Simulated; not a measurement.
# Zone-centre vibrations of TlCl

TlCl (space group Fm3̄m, No. 225), a = 6.197 Å. Zone-centre modes computed with LDA from force constants that density-functional perturbation theory gave on 4 × 4 × 4 wavevectors (a plane-wave cutoff of 420 eV and 8 × 8 × 8 k-points), at the computed lattice constants. Each line is drawn with a width of 4 cm⁻¹, chosen for the plot; the lines are those of transverse modes, and the longitudinal ones of polar modes lie higher.

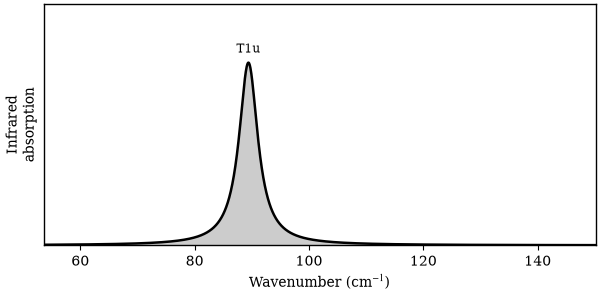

With two atoms in the primitive cell there are 3 optical modes. The two transverse ones lie at 89.4 cm⁻¹; the longitudinal one is lifted by its electric field. The vibrations raise the dielectric constant from 5.17 (electrons alone) to 17.91. By the Lyddane–Sachs–Teller relation the longitudinal partner of the single infrared mode then lies at 166 cm⁻¹. Away from the zone centre this structure has imaginary frequencies with LDA, so it isn't stable at this level.

TlCl normally takes another structure (Pm3̄m).

Cost of the run (DFPT phonons, LDA, TlCl, 2 atoms, k-mesh 8×8×8, cutoff 420 eV, q-mesh 4×4×4): 3 min of wall time on 2 threads of Arm Neoverse V2, shared host.
